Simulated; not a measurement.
# FeSb: parallel and opposed starts

A self-consistent run ends on one state, which hangs on the start. Several orders of FeSb are therefore started and their energies compared.

Calculated with an electronic-structure code; r²SCAN; plane-wave spin-polarised DFT, collinear, default PAW files, self-consistent single point.

The database entry behind the starting cell differs from later determinations by our own check (0.1 to 0.3 % short, probably kX units), so it need not match the best structure at ambient conditions.

## 1. Set-up

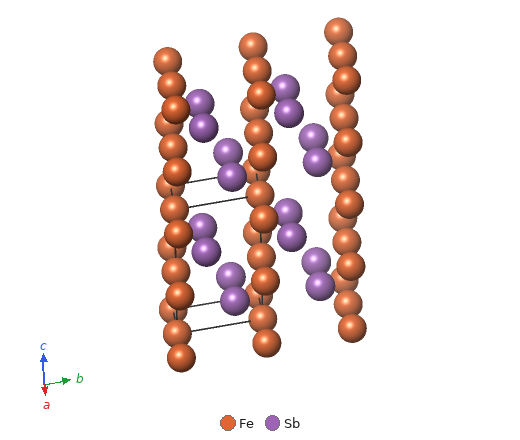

The cell as given, slightly off an axis (iron orange, antimony purple). 2×2×2 cells are drawn. Some periodic images of atoms are drawn too.

## 2. Start 1: ferro ++

A self-consistent run from these starting moments shows which magnetic state they lead to.

All moments start parallel, the simplest order.

input.yaml

```yaml
crystal:
  lattice:
    - [4.06, 0.0, 0.0]
    - [-2.03, 3.5160631394, 0.0]
    - [0.0, 0.0, 5.13]
  atoms:
    - { symbol: Fe, position: [0.0, 0.0, 0.0], spin: 2.8 }
    - { symbol: Fe, position: [0.0, 0.0, 0.5], spin: 2.8 }
    - { symbol: Sb, position: [0.3333333333, 0.6666666667, 0.25] }
    - { symbol: Sb, position: [0.6666666667, 0.3333333333, 0.75] }
magnetization:
  spin_polarized: true
kpoints:
  mp_grid: { grid: [10, 10, 8] }
hamiltonian:
  xc: r2scan
scf:
  occupations: { method: fermi_dirac, width: 0.1 }
  lower_state_search: "off"
checkpoint:
  write: ground.run
  compress: false
  write_wavefunctions: false
  write_every: 100000
```

Launch:

```console
$ dft run input.yaml --threads 2 --pin off --max-ram 5120MiB --backend cpu --events-out ev --progress --plain --runs-dir out
```

Numbers of over 12 decimals in the logs are rounded to 6 here.

Log:

```text
Engine: dft, aarch64-unknown-linux-gnu
Pseudopotentials: kind: paw
Pseudopotential: Fe, paw, valence charge 16, recommended cutoff 500 eV (meta_gga), Fe.paw
Pseudopotential: Sb, paw, valence charge 15, recommended cutoff 500 eV (meta_gga), Sb.paw
Functional definition: r2SCAN
  parameter k0 = 0.174
  parameter k1 = 0.065
  parameter a1 = 4.9479
  exchange = r2scan_x(k0 = k0, k1 = k1, a1 = a1)
  correlation = r2scan_c
Crystal: 4 atoms, lattice volume = 73.232 Å³
Basis set: ecut = 500 eV, 1861 PW (Γ), exchange–correlation on 120×120×160 points (64 copies of the dense FFT grid, shifted against one another)
Bands: 41, of which v1, the nominal top of the filled ones, is band 31 counted from 1 (30 counted from 0)
Symmetry: 24 space group operations
Space group: P63/mmc (ITA 194), of the structure as read, at distance tolerance 4.2e-5 Å
Magnetic group: BNS 194.263 (UNI 1493), of the structure as read, at distance tolerance 4.2e-5 Å
k-points: 70 of 800
Non-local potential: Fe, projectors of the file, l = 0: 3, l = 1: 2, l = 2: 3, l = 3: 1
Non-local potential: Sb, projectors of the file, l = 0: 2, l = 1: 2, l = 2: 2, l = 3: 2
PAW form: soft (Blöchl's): semilocal exchange-correlation on the pseudo side does not see the compensation charge
PAW frozen core: Fe, regenerated for the run's functional (the file was generated under x = pbe(κ = 0.804, μ = 0.219515), c = pbe(β = 0.066725))
PAW frozen core: Sb, regenerated for the run's functional (the file was generated under x = pbe(κ = 0.804, μ = 0.219515), c = pbe(β = 0.066725))
PAW one-centre angular grid: Fe, 590 points (default); XC on 160 Gauss nodes
PAW one-centre angular grid: Sb, 590 points (default); XC on 160 Gauss nodes
Initial density: superposition of atomic densities (chi_scale 0.1, normalization cell)
Starting moments: Σ|m| = 5.6 μB on 2 of 4 sites
Initial wavefunctions: pseudopotential atomic-orbital guess
Functional: x = r2scan, c = r2scan; τ floored in thin density (d = 2e-4 eV/Å³)
SCF iter   1: F=-21959.901954 eV  HF=-21970.305927 eV  |F-HF|=1.04e1  |Δ(HF+E_count)|=         —  Δρ=8.43e-2 (↑2.86e-2 ↓8.43e-2)  dr2=1.20e1  dr2_τ=1.13e-1  dr2_m=7.91e-1  M=3.742 μB ∫|m|=4.352 μB  β_m=0.30  ethr=3.10e-3  ⟨swp⟩=7.0  Hψ=23512  notcnv=0  defer=14
preconditioner: auto → Kerker (q_TF=auto, 2.654 Å⁻¹)  [metal: Δε(μ)=0.014 eV  Ē_g=19.173 eV  σ=0.100 eV  W_gap=0.03  n_scr=22 (ndim 8)  ℏωp=29.4 eV  f_vac=0.000  D(μ)=4.20/eV (n_scr^D=40)]
spin=Collinear: Kerker preconditioning applied to the charge; magnetization (m = ρ↑ − ρ↓) channel mixes plain (no charge-response kernel on spin).
SCF iter   2: F=-21969.060767 eV  HF=-21969.216617 eV  |F-HF|=1.56e-1  |Δ(HF+E_count)|=    1.09e0  Δρ=2.66e-2 (↑2.66e-2 ↓2.02e-2)  dr2=1.07e0  dr2_τ=9.23e-3  dr2_m=7.13e-2  M=4.359 μB ∫|m|=4.991 μB  β_m=0.30  ethr=3.10e-3  ⟨swp⟩=3.0  Hψ=10742  notcnv=0  defer=291  κ⁻¹=1.0e0(r=1)
SCF iter   3: F=-21969.086906 eV  HF=-21969.351393 eV  |F-HF|=2.64e-1  |Δ(HF+E_count)|=   1.35e-1  Δρ=1.54e-2 (↑1.51e-2 ↓1.54e-2)  dr2=8.26e-1  dr2_τ=3.94e-3  dr2_m=4.12e-2  M=4.270 μB ∫|m|=4.985 μB  β_m=0.30  ethr=1.72e-3  ⟨swp⟩=2.2  Hψ=8368  notcnv=0  defer=259  κ⁻¹=5.7e-3(r=2)
SCF iter   4: F=-21969.399529 eV  HF=-21969.353233 eV  |F-HF|=4.63e-2  |Δ(HF+E_count)|=   1.84e-3  Δρ=1.21e-2 (↑5.61e-3 ↓1.21e-2)  dr2=9.48e-2  dr2_τ=2.93e-3  dr2_m=3.96e-2  M=4.525 μB ∫|m|=5.256 μB  β_m=1.00  ethr=1.33e-3  ⟨swp⟩=2.7  Hψ=9113  notcnv=0  defer=259  κ⁻¹=5.6e-5(r=3)
SCF iter   5: F=-21969.453227 eV  HF=-21969.387024 eV  |F-HF|=6.62e-2  |Δ(HF+E_count)|=   3.38e-2  Δρ=2.76e-3 (↑2.76e-3 ↓2.76e-3)  dr2=1.01e-2  dr2_τ=1.44e-4  dr2_m=2.05e-3  M=4.470 μB ∫|m|=5.359 μB  β_m=1.00  ethr=1.53e-4  ⟨swp⟩=2.6  Hψ=12878  notcnv=0  defer=230  κ⁻¹=3.4e-5(r=4)
SCF iter   6: F=-21969.453492 eV  HF=-21969.418169 eV  |F-HF|=3.53e-2  |Δ(HF+E_count)|=   3.11e-2  Δρ=2.88e-3 (↑2.88e-3 ↓1.99e-3)  dr2=1.08e-2  dr2_τ=7.25e-5  dr2_m=4.72e-4  M=4.459 μB ∫|m|=5.388 μB  β_m=1.20  ethr=1.63e-5  ⟨swp⟩=2.5  Hψ=11056  notcnv=0  defer=230
Mixer restart at iter 6: flushing history
spin-set hold released at iteration 6 (site moments contracting): the magnetisation degrees of freedom join the quasi-Newton model from the next iteration; the mixer history was flushed
SCF iter   7: F=-21969.461926 eV  HF=-21969.434841 eV  |F-HF|=2.71e-2  |Δ(HF+E_count)|=   1.67e-2  Δρ=1.62e-3 (↑1.62e-3 ↓1.16e-3)  dr2=1.54e-3  dr2_τ=2.27e-5  dr2_m=5.89e-4  M=4.490 μB ∫|m|=5.424 μB  β_m=1.20  ethr=1.63e-5  ⟨swp⟩=2.0  Hψ=9214  notcnv=0  defer=230  κ⁻¹=1.0e0(r=1)
SCF iter   8: F=-21969.464043 eV  HF=-21969.446943 eV  |F-HF|=1.71e-2  |Δ(HF+E_count)|=   1.21e-2  Δρ=1.17e-3 (↑1.17e-3 ↓9.33e-4)  dr2=1.26e-3  dr2_τ=6.36e-6  dr2_m=1.36e-4  M=4.517 μB ∫|m|=5.449 μB  β_m=1.20  ethr=2.49e-6  ⟨swp⟩=2.0  Hψ=10364  notcnv=0  defer=230  κ⁻¹=4.7e-2(r=2)
SCF iter   9: F=-21969.465929 eV  HF=-21969.460173 eV  |F-HF|=5.76e-3  |Δ(HF+E_count)|=   1.32e-2  Δρ=8.74e-4 (↑8.74e-4 ↓8.15e-4)  dr2=7.92e-4  dr2_τ=5.29e-6  dr2_m=7.50e-5  M=4.551 μB ∫|m|=5.479 μB  β_m=1.20  ethr=2.03e-6  ⟨swp⟩=2.0  Hψ=10425  notcnv=0  defer=230  κ⁻¹=3.8e-3(r=3)
SCF iter  10: F=-21969.467284 eV  HF=-21969.467394 eV  |F-HF|=1.09e-4  |Δ(HF+E_count)|=   7.22e-3  Δρ=6.61e-4 (↑4.80e-4 ↓6.61e-4)  dr2=5.52e-4  dr2_τ=3.08e-6  dr2_m=2.08e-5  M=4.604 μB ∫|m|=5.524 μB  β_m=1.20  ethr=1.28e-6  ⟨swp⟩=2.0  Hψ=10630  notcnv=0  defer=230  κ⁻¹=2.3e-3(r=4)
SCF iter  11: F=-21969.467691 eV  HF=-21969.467470 eV  |F-HF|=2.21e-4  |Δ(HF+E_count)|=   7.60e-5  Δρ=3.68e-4 (↑2.31e-4 ↓3.68e-4)  dr2=2.05e-4  dr2_τ=6.69e-7  dr2_m=4.88e-6  M=4.633 μB ∫|m|=5.545 μB  β_m=1.20  ethr=8.91e-7  ⟨swp⟩=2.0  Hψ=10510  notcnv=0  defer=230  κ⁻¹=4.6e-4(r=5)
SCF iter  12: F=-21969.467785 eV  HF=-21969.467750 eV  |F-HF|=3.59e-5  |Δ(HF+E_count)|=   2.80e-4  Δρ=1.60e-4 (↑1.60e-4 ↓1.41e-4)  dr2=4.46e-5  dr2_τ=1.91e-7  dr2_m=8.98e-7  M=4.635 μB ∫|m|=5.544 μB  β_m=1.20  ethr=3.31e-7  ⟨swp⟩=2.0  Hψ=8135  notcnv=0  defer=230  κ⁻¹=2.3e-4(r=6)
SCF iter  13: F=-21969.467832 eV  HF=-21969.467797 eV  |F-HF|=3.59e-5  |Δ(HF+E_count)|=   4.70e-5  Δρ=1.04e-4 (↑8.12e-5 ↓1.04e-4)  dr2=1.45e-5  dr2_τ=8.11e-8  dr2_m=1.54e-7  M=4.631 μB ∫|m|=5.537 μB  β_m=1.20  ethr=7.19e-8  ⟨swp⟩=2.0  Hψ=9925  notcnv=0  defer=230  κ⁻¹=2.1e-4(r=7)
SCF iter  14: F=-21969.467838 eV  HF=-21969.467822 eV  |F-HF|=1.59e-5  |Δ(HF+E_count)|=   2.54e-5  Δρ=1.12e-4 (↑6.20e-5 ↓1.12e-4)  dr2=1.76e-5  dr2_τ=5.88e-8  dr2_m=4.73e-7  M=4.632 μB ∫|m|=5.537 μB  β_m=1.20  ethr=2.34e-8  ⟨swp⟩=2.2  Hψ=7790  notcnv=0  defer=230  κ⁻¹=2.1e-5(r=8)
SCF iter  15: F=-21969.467846 eV  HF=-21969.467846 eV  |F-HF|=2.99e-7  |Δ(HF+E_count)|=   2.44e-5  Δρ=5.01e-5 (↑2.92e-5 ↓5.01e-5)  dr2=4.34e-6  dr2_τ=8.18e-9  dr2_m=9.00e-8  M=4.632 μB ∫|m|=5.537 μB  β_m=1.20  ethr=2.34e-8  ⟨swp⟩=2.0  Hψ=9895  notcnv=0  defer=230  κ⁻¹=5.5e-5(r=8)
SCF iter  16: F=-21969.467849 eV  HF=-21969.467848 eV  |F-HF|=1.06e-6  |Δ(HF+E_count)|=   1.71e-6  Δρ=2.25e-5 (↑1.48e-5 ↓2.25e-5)  dr2=6.14e-7  dr2_τ=3.58e-9  dr2_m=2.80e-8  M=4.633 μB ∫|m|=5.537 μB  β_m=1.20  ethr=7.00e-9  ⟨swp⟩=2.0  Hψ=9509  notcnv=0  defer=230  κ⁻¹=4.2e-5(r=8)
SCF iter  17: F=-21969.467850 eV  HF=-21969.467850 eV  |F-HF|=3.04e-7  |Δ(HF+E_count)|=   1.82e-6  Δρ=8.36e-6 (↑8.18e-6 ↓8.36e-6)  dr2=7.52e-8  dr2_τ=1.05e-9  dr2_m=2.03e-9  M=4.633 μB ∫|m|=5.536 μB  β_m=1.20  ethr=1.61e-10  ⟨swp⟩=1.6  Hψ=16809  notcnv=0  κ⁻¹=3.2e-5(r=8)
SCF iter  18: F=-21969.467850 eV  HF=-21969.467850 eV  |F-HF|=3.92e-7  |Δ(HF+E_count)|=   1.60e-8  Δρ=6.16e-6 (↑4.53e-6 ↓6.16e-6)  dr2=3.12e-8  dr2_τ=4.88e-10  dr2_m=1.72e-9  M=4.633 μB ∫|m|=5.536 μB  β_m=1.20  ethr=1.21e-10  ⟨swp⟩=3.0  Hψ=14989  notcnv=0  κ⁻¹=2.5e-5(r=8)
SCF iter  19: F=-21969.467850 eV  HF=-21969.467850 eV  |F-HF|=9.18e-8  |Δ(HF+E_count)|=   4.27e-7  Δρ=4.78e-6 (↑2.47e-6 ↓4.78e-6)  dr2=1.52e-8  dr2_τ=2.01e-10  dr2_m=1.52e-9  M=4.633 μB ∫|m|=5.536 μB  ethr=5.03e-11  ⟨swp⟩=3.0  Hψ=15015  notcnv=0
SCF 1 converged in 19 iterations: F = -21969.467850 eV  dr2 = 1.52e-8
  greatest PAW one-centre occupation: 1.005 electrons in one spin orbital (limit 2), on the Fe atom at site 1 (counted from 0), in its partial waves of l = 1
this state was not tested for a lower state beside it, because the mixer in use, unlike msr1, does not test its closes by its own steps (another_mixer; see scf.mixing.algorithm and scf.lower_state_search)
SCF converged after 19 iterations
Magnetization: 4.6333 μB (33.3166 up, 28.6834 down)
Absolute magnetization: 5.5385 μB (∫|ρ↑−ρ↓|, with the PAW one-centre terms)
Spin contamination: 0.3108 ħ² per cell (⟨S²⟩ above its minimum at these occupations)
Per-site moments (μB) at R_I (Å): [(2.495672, 1.0580625), (2.495672, 1.0580625), (-0.090106, 1.102181), (-0.090106, 1.102181)]
Free energy (F): -21969.467850 eV
Harris-Foulkes:  -21969.467850 eV  (|F-HF|=9.18e-8)
Internal energy: -21969.304941 eV  (E = F + TS)
E sigma→0 (E₀):  -21969.386396 eV
Entropy (-TS):   -0.162909 eV (-40.727 meV/atom)
Fermi energy:    14.491035 eV
--- Per-component energies (eV) ---
  E_band       = -829.165369
  E_kinetic    = 1116.154123
  E_local      = -7981.328265  (includes V_loc(G=0)·N_el)
  E_nonlocal   = 1179.990186
  E_hartree    = 3514.258897
  E_xc         = -480.791533
  E_vxc        = -540.976976  (∫ρ·V_xc dr)
  E_paw        = -11969.042434  (= ΣΔE_a)
  E_vpaw       = -1669.265945  (= ΣTr[D̂ρ^β])
  E_aug_tail   = 0.000526  (compensation charges beyond the density's cutoff)
  E_vtau       = 37.750582  (kinetic-family band-sum trace: ∫τ·v_τ [+ j·A + Jᵃ·Aᵃ] dr)
  E_ewald      = -7348.979566
  E_core_change = 0.433124  (= ΣΔE_core)
  E_smearing   = -0.162909  (= −TS)
  E_closure    = 0.000000  (closes the sum)
  Σ components = -21969.467850   (vs F -21969.467850, Δ=0.00e0)
```

The job ended after 42 s (2 threads of Arm Neoverse V2, shared host; peak memory 0.73 GiB).

In the SCF lines HF is the Harris–Foulkes energy and dr2 the Hartree energy of the density residual, in eV; the loop may stop once dr2 is under the threshold and the program's other checks hold. Hψ counts applications of the Hamiltonian.

Site moment by atom:

```csv
atom,site moment (μB)
Fe1,2.50
Fe2,2.50
Sb3,-0.09
Sb4,-0.09
```

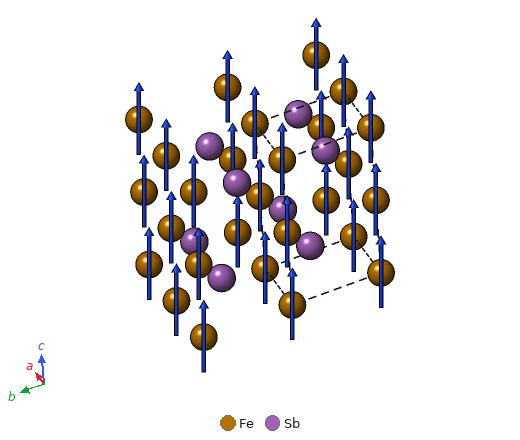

Site moment as arrows, the longest 2.50 μB. Up and down stand for the sign. Arrows give size and sign along the axis of quantisation, drawn up and down the page. 2×2×1 cells are drawn. Some periodic images of atoms are drawn too.

The run ends ferromagnetic, with moments up to 2.50 μB.

## 3. Order 2, typed as antiferro q=(0,0,1/2) +−+−

Wavevectors q are in fractions of the reciprocal vectors of the first cell as typed.

Now an order with opposed moments, at the same cutoff and smearing.

This order needs a doubled cell of 8 atoms.

input.yaml, the sections that differ from step 2:

```yaml
crystal:
  lattice:
    - [4.06, 0.0, 0.0]
    - [-2.03, 3.5160631394, 0.0]
    - [0.0, 0.0, 10.26]
  atoms:
    - { symbol: Fe, position: [0.0, 0.0, 0.0], spin: 2.8 }
    - { symbol: Fe, position: [0.0, 0.0, 0.5], spin: -2.8 }
    - { symbol: Fe, position: [0.0, 0.0, 0.25], spin: 2.8 }
    - { symbol: Fe, position: [0.0, 0.0, 0.75], spin: -2.8 }
    - { symbol: Sb, position: [0.3333333333, 0.6666666667, 0.125] }
    - { symbol: Sb, position: [0.3333333333, 0.6666666667, 0.625] }
    - { symbol: Sb, position: [0.6666666667, 0.3333333333, 0.375] }
    - { symbol: Sb, position: [0.6666666667, 0.3333333333, 0.875] }
kpoints:
  mp_grid: { grid: [10, 10, 4] }
# magnetization, hamiltonian, scf, checkpoint: as in step 2
```

Log:

```text
[...]
Crystal: 8 atoms, lattice volume = 146.464 Å³
Basis set: ecut = 500 eV, 3751 PW (Γ), exchange–correlation on 120×120×300 points (64 copies of the dense FFT grid, shifted against one another)
Bands: 82, of which v1, the nominal top of the filled ones, is band 62 counted from 1 (61 counted from 0)
Symmetry: 12 space group operations
[...]
k-points: 42 of 400 (time reversal used)
[...]
Starting moments: Σ|m| = 11.2 μB on 4 of 8 sites
Starting magnetic order: antiferromagnet; a translation exchanges its spin sublattices: spin-degenerate at every k-point
[...]
the translation (0, 0, 0.5) carries every atom to within crystal.symmetry.tolerance of an atom of its element with the starting moment reversed, but both spin channels are solved: the dense FFT box has an odd point count along it
SCF iter   1: F=-43918.645672 eV  HF=-43940.351383 eV  |F-HF|=2.17e1  |Δ(HF+E_count)|=         —  Δρ=6.55e-2 (↑6.55e-2 ↓6.55e-2)  dr2=2.49e1  dr2_τ=2.35e-1  dr2_m=1.90e0  M=-0.000 μB ∫|m|=8.458 μB  β_m=0.30  ethr=3.10e-3  ⟨swp⟩=5.2  Hψ=25367  notcnv=0  defer=191
[...]
SCF iter  21: F=-43938.669045 eV  HF=-43938.669045 eV  |F-HF|=3.50e-8  |Δ(HF+E_count)|=   1.21e-7  Δρ=4.11e-6 (↑3.65e-6 ↓4.11e-6)  dr2=6.16e-8  dr2_τ=3.74e-10  dr2_m=8.07e-9  M=-0.000 μB ∫|m|=10.486 μB  ethr=8.06e-11  ⟨swp⟩=1.0  Hψ=18894  notcnv=0
SCF 1 converged in 21 iterations: F = -43938.669045 eV  dr2 = 6.16e-8
[...]
SCF converged after 21 iterations
Magnetization: -0.0000 μB (62.0000 up, 62.0000 down)
Absolute magnetization: 10.4968 μB (∫|ρ↑−ρ↓|, with the PAW one-centre terms)
[...]
Per-site moments (μB) at R_I (Å): [(2.387619, 1.058062), (-2.387643, 1.0580625), (2.387619, 1.0580625), (-2.387643, 1.058062), (-0.064506, 1.102181), (0.064507, 1.102181), (1.1460841793566149e-6, 1.102181), (1.1460841799305868e-6, 1.102181)]
Free energy (F): -43938.669045 eV
[...]
Internal energy: -43938.375616 eV  (E = F + TS)
E sigma→0 (E₀):  -43938.522331 eV
Entropy (-TS):   -0.293428 eV (-36.679 meV/atom)
Fermi energy:    14.597126 eV
[...]
```

The job ended after 2.5 min (2 threads; peak memory 1.3 GiB).

Site moment by atom:

```csv
atom,site moment (μB)
Fe1,2.39
Fe2,-2.39
Fe3,2.39
Fe4,-2.39
Sb5,-0.06
Sb6,0.06
Sb7,0.00
Sb8,0.00
```

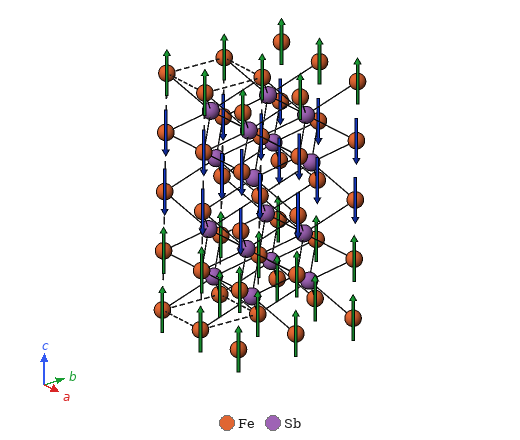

Site moment as arrows, the longest 2.39 μB. Up and down stand for the sign. Arrows give size and sign along the axis of quantisation, drawn up and down the page. The two directions have two colours. Bonds to atoms that aren't drawn are left out. 2×2×1 cells are drawn. Some periodic images of atoms are drawn too.

The run ends antiferromagnetic, with moments up to 2.39 μB, 33.3 meV an atom above the first run in free energy.

(Part 1 of 2 ends here.)

[Logs and program files are shortened in this print: banners, set-up blocks, solver, clock and traceback lines can be left out without a mark of their own.]

[Logs are printed without paths, hosts, clocks, repeated set-up lines and the standing remarks that a program may print on its own settings, such as how far it seeks lower states.]

[Hosts, paths, dates, database ids (printed as entryN), source tags and the programs' standing remarks are cut or masked in the printed files.]

[Where a cell is said to come from a database of computed structures, the database is the Materials Project.]
